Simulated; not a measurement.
# Effective band structure of EuZnGe, part 2 of 3

How much of the parent's band structure survives the superstructure in EuZnGe? Spin–orbit coupling is left out of the bands unless a step names it.

DFT, LDA+U, plane-wave PAW, default files, scalar-relativistic (the session's first sound run).

So far: Set-up; Effective bands.

**2. Effective bands (continued)**

Sums over each group's atoms; a table of it gives point samples, which can step over narrow peaks. DOS of the group against E, zero at the Fermi level; 7 of 9 lines; values in states/eV:

```tsv
E (eV)	Zn5: Zn 3d	Eu1: Eu 4f	Ge3: Ge 4p	Eu1: Eu 5d	Ge3: Ge 4s	Zn5: Zn 4s	Eu1: Eu 6s
-12.5	0	0	0	0	0	0	0
-10.0	5.5e-4	0	3.6e-5	1.5e-4	0.00451	0.00219	0.00359
-7.5	21.7	0.00816	0.482	0.0883	0.0112	0.0295	0.0292
-5.0	0.0405	0.0243	0.703	0.403	0.0710	0.566	0.0647
-2.5	0.0301	0.605	1.11	0.306	0.0834	0.0955	0.245
0.0	0.0126	0.0231	0.327	0.635	0.00512	0.0134	0.0308
```

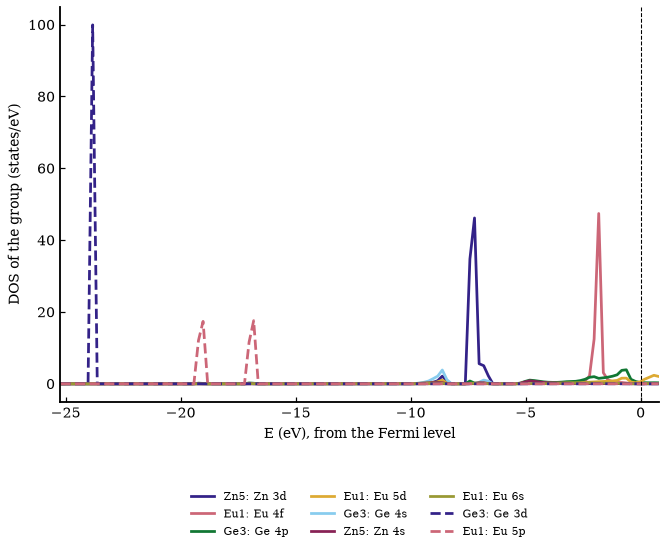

DOS of the group, plotted against E.

This run's widths, added to any smearing of the DOS itself: Gaussian 0.6 eV, Lorentzian 0.1 eV plus 0.08 an eV of depth. Table of intensity by binding energy, zero at the Fermi level; values in % of the maximum within 13 eV:

```tsv
binding energy (eV)	21.2 eV	100 eV	1486.7 eV	5414.7 eV	5950 eV
0.0	19.2	1.99	2.75	6.67	7.23
2.5	38.6	24.3	25.2	32.0	33.1
5.0	20.4	3.95	3.81	12.3	13.8
7.5	89.5	75.6	39.4	46.8	48.0
10.0	4.91	2.87	2.36	9.09	10.4
12.5	-	1.02	1.20	6.18	7.16
15.0	-	1.08	2.79	21.8	25.5
17.5	-	2.36	11.3	102	120
20.0	-	3.72	8.75	63.3	74.1
22.5	-	17.8	16.1	24.8	26.3
25.0	-	18.4	16.2	20.2	20.8
```

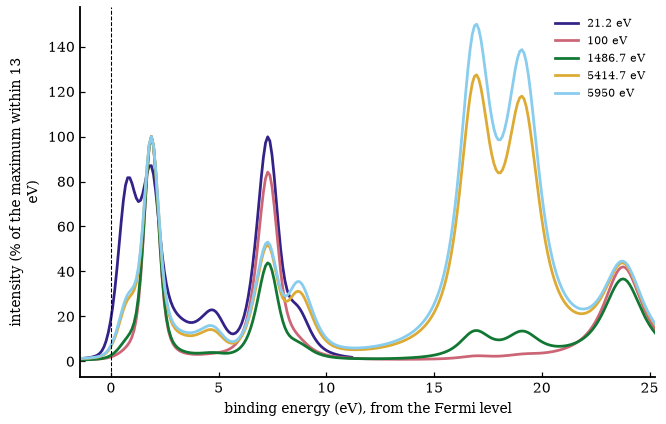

Intensity, plotted against binding energy.

Maxima picked by a test of local sharpness, so broad peaks and shoulders can be missing; peaks within 0.45 eV of a curve's cut are left out. Valence peaks, by row:

```tsv
photon energy (eV)	binding energy (eV)	height (% of the maximum within 13 eV)	main shell	its share (%)
21.2	7.3	100	Zn 3d	91.73
21.2	4.7	22.97	Eu 5d	57.98
21.2	1.85	87.5	Eu 4f	49.88
21.2	0.8	82.09	Eu 5d	60.2
100	23.75	42.07	Ge 3d	99.71
100	7.3	84.37	Zn 3d	99.37
100	1.9	100	Eu 4f	98.76
1487	23.75	36.71	Ge 3d	98.54
1487	19.1	13.53	Eu 5p	86.43
1487	16.95	13.76	Eu 5p	92.64
1487	7.3	43.91	Zn 3d	96.35
1487	1.9	100	Eu 4f	96.53
5415	23.75	43.87	Ge 3d	88.81
5415	19.05	118	Eu 5p	98.1
5415	16.95	127.6	Eu 5p	98.78
5415	8.7	31.23	Ge 4s	63.72
5415	7.25	51.85	Zn 3d	80.11
5415	4.6	14.19	Zn 4s	28.97
5415	1.85	100	Eu 4f	84.29
5950	23.75	44.66	Ge 3d	87.07
5950	19.05	138.7	Eu 5p	98.35
5950	16.95	150.1	Eu 5p	98.91
5950	8.7	35.63	Ge 4s	65.93
5950	7.25	53.14	Zn 3d	77.48
5950	4.6	15.99	Zn 4s	30.27
5950	1.85	100	Eu 4f	82.42
```

The intensity has structure finer than the step of the table below, so its rows give means over 2.5 eV, whole bins alone (the curve runs from -25.3 to 1.43 eV). Peaks (eV: height): Ge K-beta valence -1.18: 100.0; Ge K-beta valence, E along x -1.57: 88.6; Ge K-beta valence, E along y -1.57: 88.6; Ge K-beta valence, E along z -0.88: 131; Ge L3-N1 -8.78: 99.9.

Shapes are the site's partial DOS without matrix elements, which overweights lines from ligand s bands. The intensity by emission energy less the core level's binding energy, zero at the Fermi level; means over each step; values in % of the unpolarised maximum:

```tsv
emission energy less the core level's binding energy (eV)	Ge K-beta valence	Ge K-beta valence, E along x	Ge K-beta valence, E along y	Ge K-beta valence, E along z	Ge L3-N1	Zn L-alpha
-22.5	0.751	0.740	0.740	0.771	0.499	0.205
-20.0	1.50	1.43	1.43	1.65	0.931	0.295
-17.5	2.23	2.12	2.12	2.45	1.61	0.462
-15.0	1.93	1.96	1.96	1.87	2.25	0.804
-12.5	2.31	2.53	2.53	1.88	5.90	1.83
-10.0	4.68	5.44	5.44	3.15	46.6	8.66
-7.5	12.2	14.8	14.8	6.91	57.0	62.4
-5.0	32.1	39.6	39.6	17.2	18.5	11.6
-2.5	74.6	74.5	74.5	74.8	13.2	2.49
0.0	62.6	51.3	51.3	85.1	4.19	1.15
```

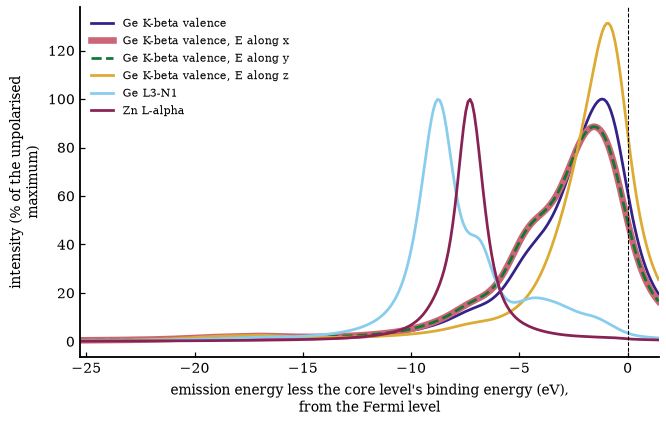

Intensity, plotted against emission energy less the core level's binding energy.

Recipe: projected DOS times atomic cross section and asymmetry factor (unpolarised light, 45° from the beam), occupied states only, Fermi edge at 20 K, a Lorentzian width of 0.1 eV growing by 0.08 eV per eV of binding energy, and a resolution of 0.6 eV. Curves are cut 10 eV under the photon energy, above any shell that the free atom's threshold puts out of reach, or at the lower edge of the window: 11.2 eV at 21.2 eV, 25.3 eV at 100 eV, 25.3 eV at 1486.7 eV, 25.3 eV at 5414.7 eV and 25.3 eV at 5950 eV. A star in tables and legends marks shells that hold the states left over by the projection (0.5 % of the filled ones), a stand-in for orbitals that the files don't project on. Matrix elements of the solid and inelastic losses aren't modelled, nor non-dipole terms, which matter above 3 keV.

How the area divides among the shells (%):

```tsv
shell	21.2 eV	100 eV	1486.7 eV	5414.7 eV	5950 eV
Eu 5p	0.0	1.6	15.8	58.0	61.1
Eu 5d	35.6	0.1	1.5	2.3	2.2
Eu 4f	10.6	26.6	27.4	8.9	7.8
Ge 4s	0.0	0.3	1.6	5.6	5.9
Ge 4p	17.7	0.3	2.0	3.3	3.3
Ge 3d	0.0	35.1	31.9	12.8	11.4
Zn 4s	0.1	0.1	0.5	1.5	1.6
Zn 3d	35.6	36.0	19.1	7.0	6.2
```

States with weight above 0.08 nearest the zero at Γ of the zone, within the window kept, -9.0 to 1.2 eV (levels that the program groups as degenerate share a row):

```tsv
E (eV)	weight, total	spin
-1.81	1.00	up
-0.46	1.90	up
-0.29	1.89	down
-0.11	0.93	down
0.06	0.95	up
0.30	0.95	up
0.71	0.13	down
0.75	0.89	down
1.01	0.13	up
1.10	0.91	down
```

States with weight above 0.08 nearest the zero at K of the zone, within the window kept, -9.0 to 1.2 eV (levels that the program groups as degenerate share a row):

```tsv
E (eV)	weight, total	spin
-1.82	0.84	up
-1.81	0.97	up
-1.81	0.16	up
-0.90	0.12	up
-0.90	0.12	up
-0.67	0.31	down
0.82	0.89	up
0.82	0.89	up
1.12	0.84	down
1.12	0.84	down
```

States with weight above 0.08 nearest the zero at A of the zone, within the window kept, -9.0 to 1.2 eV (levels that the program groups as degenerate share a row):

```tsv
E (eV)	weight, total	spin
-2.00	0.91	up
-1.92	1.00	up
-1.82	1.97	up
-1.81	1.00	up
-0.46	0.10	up
-0.29	0.11	down
0.71	1.87	down
0.75	0.11	down
1.01	1.87	up
1.10	0.09	down
```

The DOS rests on a finite mesh, so a small value at the Fermi level is uncertain. At the Fermi level the DOS is 1.10 states/eV a cell, and on the broadened curves Eu 5d holds 54 % of the total there.

**3. With PBEsol**

This step: DFT, PBEsol+U, plane-wave PAW, default files, scalar-relativistic.

The run is repeated with PBEsol on the same cell, to see how much the levels hang on the functional.

File input.yaml:

```yaml
crystal:
  lattice:
    - [4.2801082499, 0.0, 0.0]
    - [-2.140054125, 3.7066824754, 0.0]
    - [0.0, 0.0, 8.66232078]
  atoms:
    - { symbol: Eu, position: [0.0, 0.0, 0.0], spin: 7.0 }
    - { symbol: Eu, position: [0.0, 0.0, 0.5], spin: 7.0 }
    - { symbol: Ge, position: [0.3333333333, 0.6666666667, 0.75] }
    - { symbol: Ge, position: [0.6666666667, 0.3333333333, 0.25] }
    - { symbol: Zn, position: [0.3333333333, 0.6666666667, 0.25] }
    - { symbol: Zn, position: [0.6666666667, 0.3333333333, 0.75] }
magnetization:
  spin_polarized: true
kpoints:
  mp_grid: { grid: [12, 12, 4] }
scf:
  occupations: { method: fermi_dirac, width: 0.05 }
  n_extra_bands: 10
hamiltonian:
  xc: pbesol
  pseudopotentials: { kind: paw }
  hubbard: [{ species: Eu, l: f, u_eff: 6 }]
output:
  forces: true
  stress: true
  eigenstates:
    kpoints:
      - [0.0, 0.0, 0.0]
      - [0.05, 0.0, 0.0]
      - [0.1, 0.0, 0.0]
      - [0.15, 0.0, 0.0]
      - [0.2, 0.0, 0.0]
      - [0.25, 0.0, 0.0]
      # [... 29 more points ...]
      - [0.0, 0.0, -0.2]
      - [0.0, 0.0, -0.1]
    e_range: [-9.0, 4.0]
    unfold: { supercell_matrix: [[1, 0, 0], [0, 1, 0], [0, 0, 2]] }
```

On the command line:

```sh
> dft run input.yaml --threads 4 --pin off --max-ram 10240MiB --backend cpu --events-out ev --progress --plain --runs-dir out
```

Numbers of over 12 decimals in the logs are rounded to 6 here.

The log of the run:

```text
[...]
Crystal: 6 atoms, lattice volume = 137.428 Å³
Basis set: ecut = 420 eV, 2663 PW (Γ), exchange–correlation on 60×60×120 points (8 copies of the dense FFT grid, shifted against one another)
Bands: 61, of which v1, the nominal top of the filled ones, is band 43 counted from 1 (42 counted from 0)
Symmetry: 24 space group operations
[...]
k-points: 57 of 576
[...]
SCF iter   1: F=—  HF=-32397.540945 eV  |F-HF|=—  |Δ(HF+E_count)|=         —  Δρ=4.80e-2 (↑4.80e-2 ↓3.09e-2)  dr2=4.09e0  dr2_m=1.00e0  M=14.066 μB ∫|m|=14.239 μB  β_m=0.30  ethr=3.10e-3  ⟨swp⟩=6.1  Hψ=27032  notcnv=0  defer=193
[...]
SCF iter  10: F=—  HF=-32400.598841 eV  |F-HF|=—  |Δ(HF+E_count)|=   4.49e-4  Δρ=1.93e-4 (↑1.93e-4 ↓4.46e-5)  dr2=6.76e-5  dr2_m=1.23e-5  M=14.113 μB ∫|m|=14.379 μB  β_m=0.88  ethr=7.89e-7  ⟨swp⟩=2.6  Hψ=13588  notcnv=0
Bands: 53, of which v1, the nominal top of the filled ones, is band 43 counted from 1 (42 counted from 0)
[...]
SCF iter   7: F=-32400.598885 eV  HF=-32400.598885 eV  |F-HF|=2.96e-8  |Δ(HF+E_count)|=   7.31e-7  Δρ=3.03e-6 (↑3.03e-6 ↓2.77e-6)  dr2=7.02e-8  dr2_m=2.69e-9  M=14.113 μB ∫|m|=14.381 μB  ethr=1.16e-10  ⟨swp⟩=7.2  Hψ=32795  notcnv=0
SCF 1 converged in 7 iterations: F = -32400.598885 eV  dr2 = 7.02e-8
[...]
NSCF: frozen V_eff on 37 k-points
SCF converged after 17 iterations (10 of them in the search for the orbital order of the open f shells)
Magnetization: 14.1131 μB (50.0565 up, 35.9435 down)
Absolute magnetization: 14.3831 μB (∫|ρ↑−ρ↓|, with the PAW one-centre terms)
[...]
Per-site moments (μB) at R_I (Å): [(6.916419, 1.355374), (6.916419, 1.355374), (-0.038419, 1.019338), (-0.038419, 1.019338), (-0.000884956, 1.019338), (-0.000884956, 1.019338)]
Free energy (F): -32400.598885 eV
[...]
Internal energy: -32400.588084 eV  (E = F + TS)
E sigma→0 (E₀):  -32400.593484 eV
Entropy (-TS):   -0.010801 eV (-1.800 meV/atom)
Fermi energy:    10.454867 eV
[...]
--- Stress (GPa, compression-positive) ---
       -0.047466       0.000000       0.000000
        0.000000      -0.047466       0.000000
        0.000000       0.000000      -0.824823
  P = ⅓ Tr σ = -0.3066 GPa (-3.066 kbar)
--- Band table (eV; the first three rows and the last of 114) ---
  k-point 0 ↑: bands = [... 39 lower, 8.6268, 8.6268, 8.6665, 8.6665, 8.6808, 8.6816, 10.0071, 10.0071, ... 6 higher]
  k-point 1 ↑: bands = [... 39 lower, 8.5912, 8.5943, 8.6520, 8.6520, 8.6809, 8.6815, 9.3973, 10.1558, ... 6 higher]
  k-point 2 ↑: bands = [... 39 lower, 8.6191, 8.6191, 8.6191, 8.6812, 8.6812, 8.7334, 8.7334, 10.5561, ... 6 higher]
  k-point 56 ↓: bands = [... 39 lower, 15.0802, 15.0912, 15.0912, 15.5486, 15.5486, 16.1735, 16.1735, 16.3749, ... 6 higher]
Occupation matrices written to <dir>
```

The job ended after 60 s (4 threads of Arm Neoverse V2, shared host; peak memory 1.1 GiB; 3.7 min of CPU time).

This step gave:

- free energy: -32400.5989 eV
- energy at zero smearing: -32400.5935 eV
- smearing term TS: 0.01080 eV
- Fermi energy: 10.45 eV
- absolute magnetization: 14.38 μB
- site moments: 6.916, 6.916, -0.03842, -0.03842, -8.85e-4, -8.85e-4 μB
- pressure: -0.3066 GPa

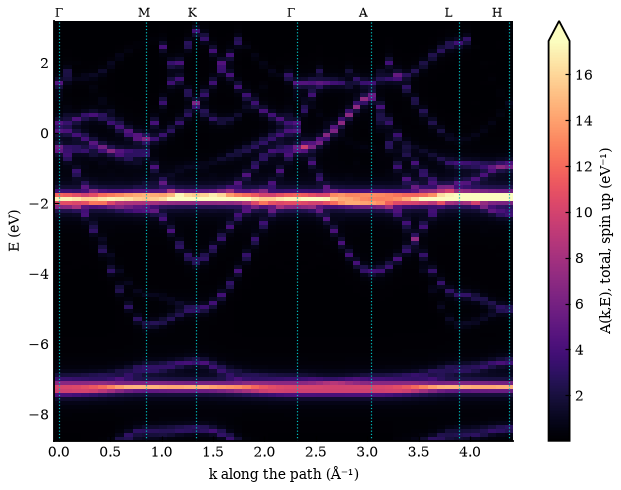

A(k,E), total, spin up over k along the path and E. Zero: Fermi level.

Peaks of A(k,E) at the labelled points: for each region the eleven nearest the zero at most, each over 6 % of that point's highest, and the highest may be left out; weight and spread sum the levels within three half widths or 0.3 eV, so near peaks share levels. Peaks of the spectral function, the first 40 of 62 rows:

```tsv
point	weight on	E (eV)	A (1/eV)	weight near the peak	rms spread of levels (eV)
Γ	total	-7.34	19.17	9.048	0.09
Γ	total	-7.18	22.03	9.923	0.125
Γ	total	-2.02	10.83	6.994	0.096
Γ	total	-1.84	17.79	6.994	0.096
Γ	total	-0.44	9.442	3.791	0.085
Γ	total	-0.28	10.08	4.722	0.122
Γ	total	0.06	5.518	2.835	0.165
Γ	total	0.28	4.844	1.904	0.107
Γ	total	0.82	4.338	1.172	0.08
Γ	total	1.22	4.688	2.204	0.118
Γ	total	1.4	5.443	2.33	0.121
M	total	-6.62	5.741	2.169	0.081
M	total	-5.44	3.671	1.401	0.068
M	total	-5.32	3.681	1.401	0.068
M	total	-2.16	5.502	3.998	0.12
M	total	-1.8	16.14	6.035	0.067
M	total	-1.16	1.865	1.405	0.174
M	total	-0.92	4.655	1.3	0.111
M	total	-0.58	4.665	1.08	0.061
M	total	-0.16	6.865	1.805	0.029
M	total	0.26	5.79	1.74	0.043
K	total	-7.22	29.3	8.003	0.026
K	total	-6.5	7.89	1.934	0.011
K	total	-5	5.025	2.084	0.083
K	total	-4.84	5.082	2.084	0.083
K	total	-3.64	4.41	1.981	0.123
K	total	-3.4	4.399	1.981	0.123
K	total	-1.84	22.95	6.993	0.041
K	total	0.82	7.466	1.784	0
K	total	1.16	7.091	1.674	0
K	total	2.9	4.024	0.945	0
A	total	-7.18	21.8	10.08	0.132
A	total	-3.94	4.278	0.991	0
A	total	-3.64	4.284	1.98	0.15
A	total	-1.98	14.06	7.006	0.101
A	total	-1.8	14.94	7.006	0.101
A	total	0.7	8.112	1.956	0.022
A	total	1.02	8.134	2.043	0.058
A	total	1.44	4.556	1.67	0.094
A	total	1.56	4.213	1.584	0.072
```

Levels are drawn here with a half width of 0.08 eV, so heights of A(k,E) don't compare between steps with other widths.

(Continued in part 3 of 3.)

[Logs are printed without paths, hosts, clocks, repeated set-up lines and the standing remarks that a program may print on its own settings, such as how far it seeks lower states.]

[Hosts, paths, dates, database ids (printed as entryN), source tags and the programs' standing remarks are cut or masked in the printed files.]

[Maps of the electrostatic potential energy from the program leave out the sawtooth potential of an applied field or a dipole correction, so their vacuum need not be flat; work functions include it.]
